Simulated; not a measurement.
# Where the states of a Re(001) film live

A film of Re (space group P6₃/mmc) with (001) faces, 8 atomic planes thick (a = 2.761 Å in the plane). The left map weighs each state by its share in the outer layers of one face and the vacuum above them, the right one by its share in a slice in the middle. Taken from a PBEsol calculation by the program (a plane-wave cutoff of 420 eV and 18 × 18 × 1 k-points). Zero is the Fermi level.

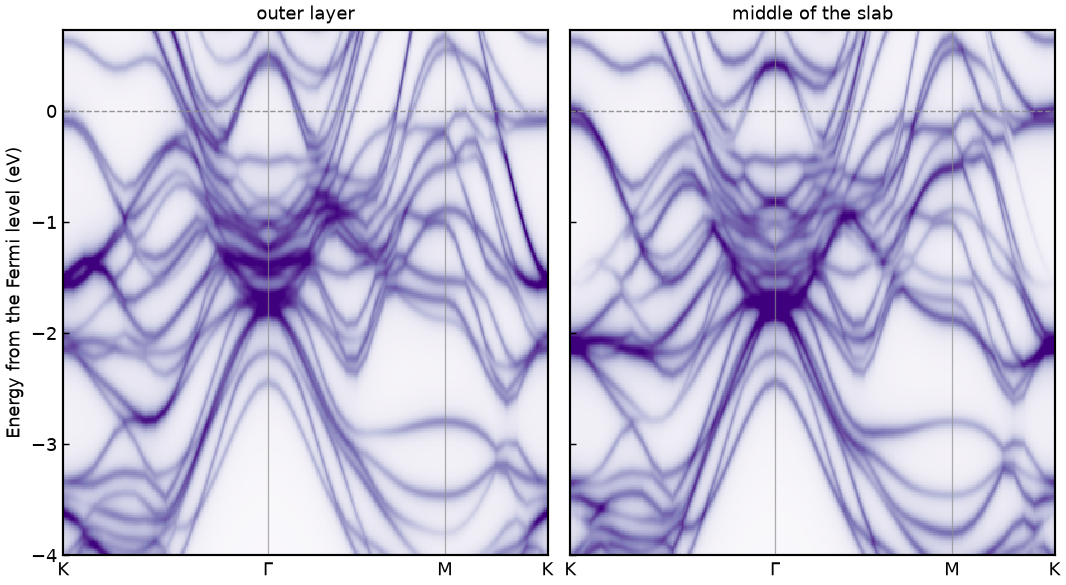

## Read from the plot

1. Which states would you call surface states, and how can you tell?
2. Why are there so many separate lines?

## Answers

1. Those with their weight in the outer layers and next to none in the middle, such as the level at −1.52 eV at K. With only 8 planes, though, a film level with a node in the middle can look much the same.
2. The slab is 8 atomic planes thick, so each bulk band appears as a bundle of standing waves across the film.

Levels at the labelled points that keep to the outer layers:

| point | energy (eV) | weight in the two outer regions (%) | weight in the middle region (%) |
| --- | --- | --- | --- |
| K | −1.52 | 100 | 0 |
| K | −3.62 | 96 | 3 |
| K | −1.54 | 95 | 2 |
| Γ | 0.51 | 86 | 7 |

For comparison, half of all levels shown have more than 49 % of their weight in the outer regions and more than 36 % in the middle one. In a film of 8 planes other surface states can reach the middle too and so miss this list.

For this picture levels are drawn 100 meV wide (full width at half height), and joined by number between the computed points, so a crossing can look like a narrow gap; dark means much weight. Each panel has its own colour scale. Spin–orbit coupling is left out; with Re it would split and shift some states.

Measured cost: 21 s on 4 threads of Arm Neoverse V1, shared host (SCF, states at listed k-points, fields at the nuclei and DOS, PBEsol, Re, 8 atoms, k-mesh 18×18×1, cutoff 420 eV).
